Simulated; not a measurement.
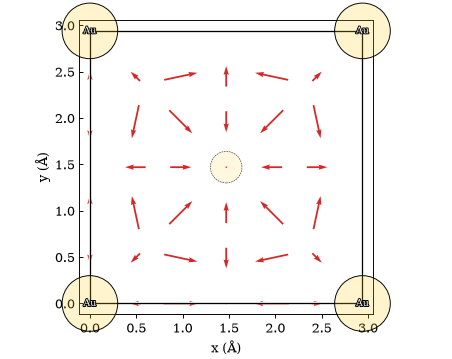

N on an Au(100) slab cut from the Fm-3m phase, its upper half relaxed before the scan (3 atoms of substrate and one adsorbate in a 1 × 1 cell). N is moved over the surface cell; relaxed at each place: the height of the adsorbate's atoms; substrate rigid; the origin of the map has the adsorbate above Au3. Places are given modulo a cell vector. The map is drawn in real space over the plane of the surface. Grid: 6 × 6 points; 10 points were computed and 26 follow by symmetry. With one adsorbate in each 1 × 1 cell, its nearest image is 2.9 Å away, so neighbouring adsorbates interact. The calculation used DFT PBE, scalar-relativistic, plane waves, PAW. Settings: cutoff 420 eV, k-mesh 9×9×1, gaussian smearing 0.1 eV, no spin polarisation.

In the figure: arrows along the force (downhill), their lengths compressed, labelled circles for the atoms of the top layer and small ones for the second layer, the outline of one cell of the plane.

> The arrows alone are given. Where are the wells?

The arrows converge at a fourfold hollow over a second-layer Au atom, (3/6, 3/6) of the cell vectors; a bridge site between two Au atoms, (0/6, 3/6) of the cell vectors (0.17 eV up); a bridge site between two Au atoms, (3/6, 0/6) of the cell vectors (0.17 eV up); the top site over a surface Au atom, (0/6, 0/6) of the cell vectors (1.16 eV up) (read from the interpolated surface).

The energy map of the same scan:

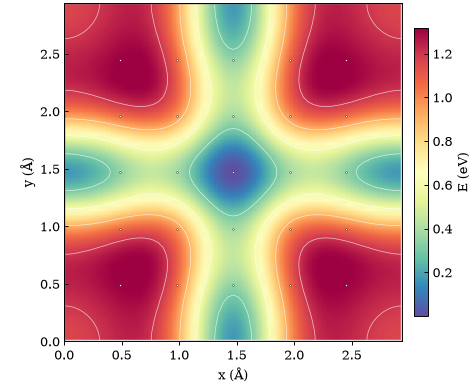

Energies are in eV, from the lowest grid point; between grid points the surface is interpolated.

Timing: the run behind this (4 atoms in its input) took 8.1 min (wall time) on one thread of Arm Neoverse V2. The command was `dft run input.yaml --threads 1 --pin off --max-ram 3072MiB --backend cpu --events-out ev --progress --plain --runs-dir out`. The host was shared with other jobs. The program was a development build.
